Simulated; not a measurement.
## BaF2 (Frankdicksonite): what the settings do to the optical spectrum

How far do the settings move the optical read-outs of BaF2 (Frankdicksonite)?

Method: DFT, PBE, plane-wave PAW, default files, scalar-relativistic, independent-particle optical response without local fields.

## 1. The starting structure

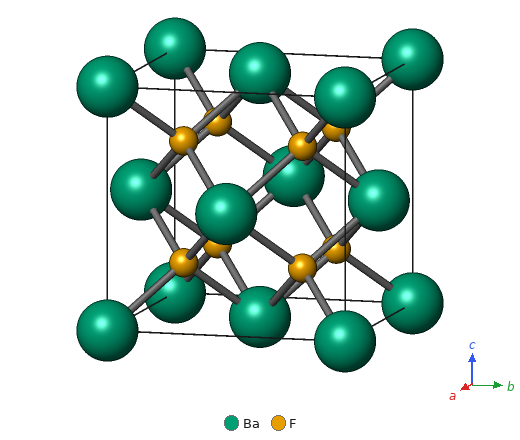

The starting structure, seen slightly off an axis (barium teal, fluorine orange). This picture shows the conventional cell, with its axes. Some periodic images of atoms are drawn too.

## 2. Spectrum

With the density converged, the vertical transitions are summed over the zone.

Contents of input.yaml:

```yaml
crystal:
  lattice:
    - [0.0, 3.10005, 3.10005]
    - [3.10005, 0.0, 3.10005]
    - [3.10005, 3.10005, 0.0]
  atoms:
    - { symbol: Ba, position: [0.0, 0.0, 0.0] }
    - { symbol: F, position: [0.75, 0.75, 0.75] }
    - { symbol: F, position: [0.25, 0.25, 0.25] }
kpoints:
  mp_grid: { grid: [7, 7, 7] }
scf:
  occupations: { method: fixed }
hamiltonian:
  xc: pbe
  pseudopotentials: { kind: paw }
output:
  optics:
    e_range: [0, 14]
    de: 0.05
    sigma: 0.1
    nscf_kmesh: { grid: [6, 6, 6] }
    bands: { spectra_wanted_up_to: 14 }
```

On the command line:

```bash
> dft run input.yaml --threads 4 --pin off --max-ram 8192MiB --backend cpu --events-out ev --progress --plain --runs-dir out
```

Numbers of over 12 decimals in the logs are rounded to 6 here.

Output:

```text
[...]
Crystal: 3 atoms, lattice volume = 59.585 Å³
Basis set: ecut = 420 eV, 1211 PW (Γ)
Bands: 16, of which v1, the nominal top of the filled ones, is band 12 counted from 1 (11 counted from 0)
[...]
Space group: Fm-3m (ITA 225), of the structure as read, at distance tolerance 3.9e-5 Å
k-points: 20 of 343
[...]
preconditioner: auto → none  [insulator: Δε(μ)=6.844 eV  Ē_g=16.740 eV  n_scr=14 (ndim 8)  ℏωp=23.6 eV  f_vac=0.138  ε∞_Penn≈3.0]
[...]
SCF 1 converged in 10 iterations: F = -7572.404374 eV  dr2 = 1.36e-14
[...]
SCF converged after 10 iterations
Free energy (F): -7572.404374 eV
[...]
Fermi energy:    3.108638 eV
[...]
(head of the table of spectra)
# eps_inf(xx yy zz) = 2.516691 2.516691 2.516691
# eps_inf_bands = all
# eps_inf_summed_bands(xx yy zz) = 2.327180 2.327180 2.327180
# eps_inf_completed(xx yy zz) = 2.516691 2.516691 2.516691
# k_sum = mesh_cells
# eps2_relative_error = 0.0014
# eps_inf_relative_error = 0.0044
# f_sum_n_eff(xx yy zz) = 11.359071 11.359071 11.359071 of n_electrons = 24.000000
# f_sum_n_eff_momentum_only(xx yy zz) = 10.147781 10.147781 10.147781
# n_bands = 29
# n_bands_set_by = photon_energy
# valid_up_to_ev = 17.312198
# evaluated_top_ev = 45.350000
# all_electron_strengths = true
# band_completion = completed
# lanczos_steps = 13
# wanted_up_to_ev = 14.000000
# change_inside_cells = 0.0020 (estimated)
```

The job ended after 3.8 s (4 threads of Intel Xeon 6975P-C (Granite Rapids), shared host; peak memory 0.7 GiB).

This step gave:

| Property | Result |
| --- | --- |
| electronic dielectric constant ε∞, mean over x, y and z (by symmetry where fewer were run) | 2.517 |
| absorption onset, first axis (α over 10⁴ cm⁻¹, or the direct gap if that lies higher) | 6.926 eV |
| main peak of Im epsilon, first axis | 9.842 eV |
| least direct gap on the mesh | 6.926 eV |
| bands summed | 29 |
| spectra valid up to | 17.31 eV |
| program's estimate of the k-sum error in Im epsilon | 0.14 % |
| electrons in the f-sum | 11.36 |

The Im ε, any direction has structure finer than the step of the table below, so its rows give means over 1 eV, whole bins alone (the curve runs from 0 to 14 eV). Peaks (eV: height): 8.9: 2.01, 9.8: 5.22, 11.8: 3.66, 12.8: 2.53.

The Im ε, any direction by photon energy; means over each step:

| photon energy (eV) | Im ε, any direction |
| --- | --- |
| 6 | 0 |
| 7 | 0.153 |
| 8 | 0.817 |
| 9 | 1.63 |
| 10 | 4.13 |
| 11 | 2.30 |
| 12 | 2.16 |
| 13 | 1.85 |

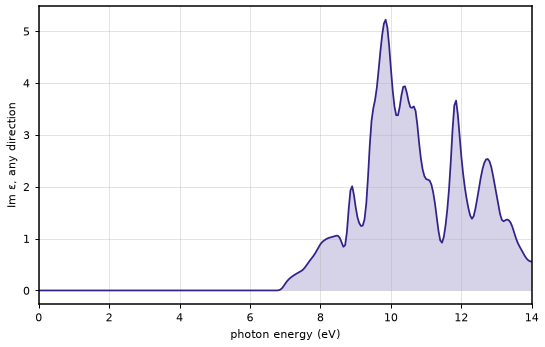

Im ε, any direction, plotted against photon energy.

## 3. Scissors of 0.4 eV

A scissors shift moves all empty bands up rigidly, as a cheap stand-in for the quasiparticle correction.

Edit input.yaml of step 2 so:

```diff
@@ -21,2 +21,3 @@
     sigma: 0.1
+    scissors: 0.4
     nscf_kmesh: { grid: [6, 6, 6] }
```

Output:

```text
[...]
Crystal: 3 atoms, lattice volume = 59.585 Å³
Basis set: ecut = 420 eV, 1211 PW (Γ)
Bands: 16, of which v1, the nominal top of the filled ones, is band 12 counted from 1 (11 counted from 0)
[...]
k-points: 20 of 343
[...]
SCF 1 converged in 10 iterations: F = -7572.404374 eV  dr2 = 1.36e-14
[...]
SCF converged after 10 iterations
Free energy (F): -7572.404374 eV
[...]
Fermi energy:    3.108638 eV
[...]
(head of the table of spectra)
# eps_inf(xx yy zz) = 2.472460 2.472460 2.472460
# eps_inf_bands = all
# eps_inf_summed_bands(xx yy zz) = 2.285495 2.285495 2.285495
# eps_inf_completed(xx yy zz) = 2.472460 2.472460 2.472460
# k_sum = mesh_cells
# eps2_relative_error = 0.0014
# eps_inf_relative_error = 0.0044
# f_sum_n_eff(xx yy zz) = 11.359071 11.359071 11.359071 of n_electrons = 24.000000
# f_sum_n_eff_momentum_only(xx yy zz) = 10.147781 10.147781 10.147781
# n_bands = 29
# n_bands_set_by = photon_energy
# valid_up_to_ev = 17.712198
# evaluated_top_ev = 45.750000
# all_electron_strengths = true
# band_completion = completed
# lanczos_steps = 13
# wanted_up_to_ev = 14.000000
# change_inside_cells = 0.0019 (estimated)
```

Run time: 3.8 s. Hardware: 4 threads; peak memory 0.74 GiB; 14 s of CPU time.

This step gave:

| Quantity | Value |
| --- | --- |
| electronic dielectric constant ε∞, mean over x, y and z (by symmetry where fewer were run) | 2.472 |
| absorption onset, first axis (α over 10⁴ cm⁻¹, or the direct gap if that lies higher) | 7.326 eV |
| main peak of Im epsilon, first axis | 10.24 eV |
| least direct gap on the mesh | 7.326 eV |
| spectra valid up to | 17.71 eV |

The Im ε has structure finer than the step of the table below, so its rows give means over 0.5 eV, whole bins alone (the curve runs from 0 to 14 eV). Peaks (eV: height): base run 8.90: 2.01, 9.85: 5.22, 11.85: 3.66, 12.75: 2.53; scissors of 0.4 eV 9.30: 2.01, 10.25: 5.22, 12.25: 3.66, 13.15: 2.53.

The runs together. Table of Im ε by photon energy; means over each step:

| photon energy (eV) | base run | scissors of 0.4 eV |
| --- | --- | --- |
| 6.5 | 2.7e-5 | 0 |
| 7.0 | 0.133 | 9.9e-4 |
| 7.5 | 0.427 | 0.195 |
| 8.0 | 0.860 | 0.497 |
| 8.5 | 0.994 | 0.932 |
| 9.0 | 1.54 | 1.10 |
| 9.5 | 3.31 | 1.58 |
| 10.0 | 4.28 | 3.98 |
| 10.5 | 3.65 | 4.01 |
| 11.0 | 2.27 | 3.47 |
| 11.5 | 1.51 | 1.98 |
| 12.0 | 2.60 | 1.93 |
| 12.5 | 1.96 | 2.19 |
| 13.0 | 1.87 | 2.18 |
| 13.5 | 1.10 | 1.65 |

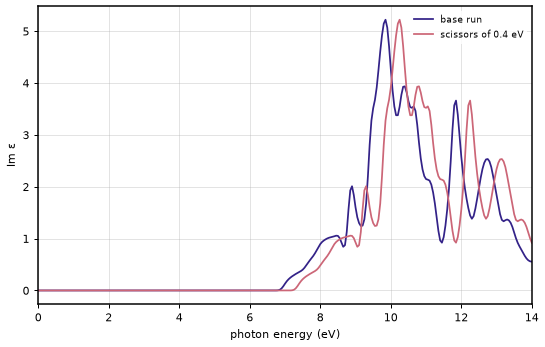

Im ε against photon energy.

ε∞ goes from 2.52 to 2.47, the least direct gap goes from 6.93 to 7.33 eV, the onset goes from 6.93 to 7.33 eV and the main peak goes from 9.84 to 10.2 eV, at about the same cost.

## 4. Scissors of 0.8 eV

Edit input.yaml of step 3 so:

```diff
@@ -21,3 +21,3 @@
     sigma: 0.1
-    scissors: 0.4
+    scissors: 0.8
     nscf_kmesh: { grid: [6, 6, 6] }
```

Output:

```text
[...]
Crystal: 3 atoms, lattice volume = 59.585 Å³
Basis set: ecut = 420 eV, 1211 PW (Γ)
Bands: 16, of which v1, the nominal top of the filled ones, is band 12 counted from 1 (11 counted from 0)
[...]
k-points: 20 of 343
[...]
SCF 1 converged in 10 iterations: F = -7572.404374 eV  dr2 = 1.36e-14
[...]
SCF converged after 10 iterations
Free energy (F): -7572.404374 eV
[...]
Fermi energy:    3.108638 eV
[...]
(head of the table of spectra)
# eps_inf(xx yy zz) = 2.430963 2.430963 2.430963
# eps_inf_bands = all
# eps_inf_summed_bands(xx yy zz) = 2.229349 2.229349 2.229349
# eps_inf_completed(xx yy zz) = 2.430963 2.430963 2.430963
# k_sum = mesh_cells
# eps2_relative_error = 0.0014
# eps_inf_relative_error = 0.0048
# f_sum_n_eff(xx yy zz) = 11.011031 11.011031 11.011031 of n_electrons = 24.000000
# f_sum_n_eff_momentum_only(xx yy zz) = 9.852958 9.852958 9.852958
# n_bands = 28
# n_bands_set_by = photon_energy
# valid_up_to_ev = 16.560722
# evaluated_top_ev = 44.050000
# all_electron_strengths = true
# band_completion = completed
# lanczos_steps = 13
# wanted_up_to_ev = 14.000000
# change_inside_cells = 0.0020 (estimated)
```

It took 3.6 s on 4 threads; peak memory 0.74 GiB.

Numbers from this step:

* electronic dielectric constant ε∞, mean over x, y and z (by symmetry where fewer were run): 2.431
* absorption onset, first axis (α over 10⁴ cm⁻¹, or the direct gap if that lies higher): 7.726 eV
* main peak of Im epsilon, first axis: 10.64 eV
* least direct gap on the mesh: 7.726 eV
* bands summed: 28
* spectra valid up to: 16.56 eV
* electrons in the f-sum: 11.01

The Im ε has structure finer than the step of the table below, so its rows give means over 0.5 eV, whole bins alone (the curve runs from 0 to 14 eV). Peaks (eV: height): base run 8.90: 2.01, 9.85: 5.22, 11.85: 3.66, 12.75: 2.53; scissors of 0.8 eV 9.70: 2.01, 10.65: 5.22, 12.65: 3.66, 13.55: 2.53.

The runs together. The Im ε by photon energy; means over each step:

| photon energy (eV) | base run | scissors of 0.8 eV |
| --- | --- | --- |
| 6.5 | 2.7e-5 | 0 |
| 7.0 | 0.133 | 0 |
| 7.5 | 0.427 | 0.00951 |
| 8.0 | 0.860 | 0.258 |
| 8.5 | 0.994 | 0.582 |
| 9.0 | 1.54 | 0.985 |
| 9.5 | 3.31 | 1.28 |
| 10.0 | 4.28 | 1.74 |
| 10.5 | 3.65 | 4.43 |
| 11.0 | 2.27 | 3.79 |
| 11.5 | 1.51 | 3.16 |
| 12.0 | 2.60 | 1.71 |
| 12.5 | 1.96 | 2.40 |
| 13.0 | 1.87 | 1.84 |
| 13.5 | 1.10 | 2.30 |

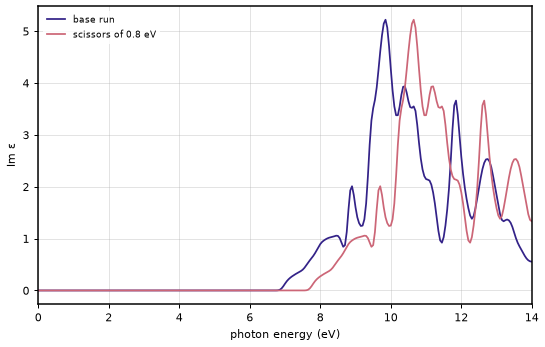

Im ε against photon energy.

ε∞ goes from 2.52 to 2.43, the least direct gap goes from 6.93 to 7.73 eV, the onset goes from 6.93 to 7.73 eV and the main peak goes from 9.84 to 10.6 eV, at about the same cost.

## 5. Scissors of 1.2 eV

The gap is opened by hand; the transitions move up and the static response falls.

Edit input.yaml of step 4 so:

```diff
@@ -21,3 +21,3 @@
     sigma: 0.1
-    scissors: 0.8
+    scissors: 1.2
     nscf_kmesh: { grid: [6, 6, 6] }
```

Output:

```text
[...]
Crystal: 3 atoms, lattice volume = 59.585 Å³
Basis set: ecut = 420 eV, 1211 PW (Γ)
Bands: 16, of which v1, the nominal top of the filled ones, is band 12 counted from 1 (11 counted from 0)
[...]
k-points: 20 of 343
[...]
SCF 1 converged in 10 iterations: F = -7572.404374 eV  dr2 = 1.36e-14
[...]
SCF converged after 10 iterations
Free energy (F): -7572.404374 eV
[...]
Fermi energy:    3.108638 eV
[...]
(head of the table of spectra)
# eps_inf(xx yy zz) = 2.392094 2.392094 2.392094
# eps_inf_bands = all
# eps_inf_summed_bands(xx yy zz) = 2.193154 2.193154 2.193154
# eps_inf_completed(xx yy zz) = 2.392094 2.392094 2.392094
# k_sum = mesh_cells
# eps2_relative_error = 0.0014
# eps_inf_relative_error = 0.0049
# f_sum_n_eff(xx yy zz) = 11.011031 11.011031 11.011031 of n_electrons = 24.000000
# f_sum_n_eff_momentum_only(xx yy zz) = 9.852958 9.852958 9.852958
# n_bands = 28
# n_bands_set_by = photon_energy
# valid_up_to_ev = 16.960722
# evaluated_top_ev = 44.450000
# all_electron_strengths = true
# band_completion = completed
# lanczos_steps = 12
# wanted_up_to_ev = 14.000000
# change_inside_cells = 0.0017 (estimated)
```

The job ended after 3.8 s (4 threads; peak memory 0.74 GiB).

Read-outs, printed or worked out from the files:

```
electronic dielectric constant ε∞, mean over x, y and z (by symmetry where fewer were run) : 2.392
absorption onset, first axis (α over 10⁴ cm⁻¹, or the direct gap if that lies higher)      : 8.126 eV
main peak of Im epsilon, first axis                                                        : 11.04 eV
least direct gap on the mesh                                                               : 8.126 eV
spectra valid up to                                                                        : 16.96 eV
```

The Im ε has structure finer than the step of the table below, so its rows give means over 1 eV, whole bins alone (the curve runs from 0 to 14 eV). Peaks (eV: height): base run 8.9: 2.01, 9.8: 5.22, 11.8: 3.66, 12.8: 2.53; scissors of 1.2 eV 10.1: 2.01, 11.1: 5.22, 13.1: 3.66.

The runs together. The Im ε by photon energy; means over each step:

| photon energy (eV) | base run | scissors of 1.2 eV |
| --- | --- | --- |
| 6 | 0 | 0 |
| 7 | 0.153 | 0 |
| 8 | 0.817 | 0.0818 |
| 9 | 1.63 | 0.680 |
| 10 | 4.13 | 1.29 |
| 11 | 2.30 | 3.90 |
| 12 | 2.16 | 2.86 |
| 13 | 1.85 | 2.05 |

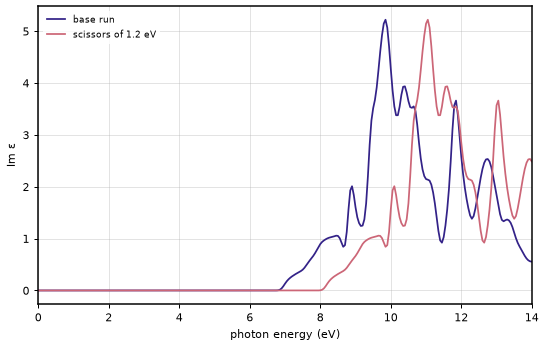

Im ε against photon energy.

ε∞ goes from 2.52 to 2.39, the least direct gap goes from 6.93 to 8.13 eV, the onset goes from 6.93 to 8.13 eV and the main peak goes from 9.84 to 11.0 eV, at about the same cost.

## 6. Scissors of 1.6 eV

Edit input.yaml of step 5 so:

```diff
@@ -21,3 +21,3 @@
     sigma: 0.1
-    scissors: 1.2
+    scissors: 1.6
     nscf_kmesh: { grid: [6, 6, 6] }
```

Output:

```text
[...]
Crystal: 3 atoms, lattice volume = 59.585 Å³
Basis set: ecut = 420 eV, 1211 PW (Γ)
Bands: 16, of which v1, the nominal top of the filled ones, is band 12 counted from 1 (11 counted from 0)
[...]
k-points: 20 of 343
[...]
SCF 1 converged in 10 iterations: F = -7572.404374 eV  dr2 = 1.36e-14
[...]
SCF converged after 10 iterations
Free energy (F): -7572.404374 eV
[...]
Fermi energy:    3.108638 eV
[...]
(head of the table of spectra)
# eps_inf(xx yy zz) = 2.354947 2.354947 2.354947
# eps_inf_bands = all
# eps_inf_summed_bands(xx yy zz) = 2.142580 2.142580 2.142580
# eps_inf_completed(xx yy zz) = 2.354947 2.354947 2.354947
# k_sum = mesh_cells
# eps2_relative_error = 0.0015
# eps_inf_relative_error = 0.0044
# f_sum_n_eff(xx yy zz) = 10.686066 10.686066 10.686066 of n_electrons = 24.000000
# f_sum_n_eff_momentum_only(xx yy zz) = 9.591186 9.591186 9.591186
# n_bands = 27
# n_bands_set_by = photon_energy
# valid_up_to_ev = 16.766872
# evaluated_top_ev = 44.000000
# all_electron_strengths = true
# band_completion = completed
# lanczos_steps = 13
# wanted_up_to_ev = 14.000000
# change_inside_cells = 0.0013 (estimated)
```

Run time: 3.5 s. Hardware: 4 threads; peak memory 0.75 GiB; 12 s of CPU time.

Numbers from this step:

| Quantity | Value |
| --- | --- |
| electronic dielectric constant ε∞, mean over x, y and z (by symmetry where fewer were run) | 2.355 |
| absorption onset, first axis (α over 10⁴ cm⁻¹, or the direct gap if that lies higher) | 8.526 eV |
| main peak of Im epsilon, first axis | 11.44 eV |
| least direct gap on the mesh | 8.526 eV |
| bands summed | 27 |
| spectra valid up to | 16.77 eV |
| program's estimate of the k-sum error in Im epsilon | 0.15 % |
| electrons in the f-sum | 10.69 |

(Part 1 of 2 ends here.)

[Logs are printed without paths, hosts, clocks, repeated set-up lines and the standing remarks that a program may print on its own settings, such as how far it seeks lower states.]

[Hosts, paths, dates, database ids (printed as entryN), source tags and the programs' standing remarks are cut or masked in the printed files.]
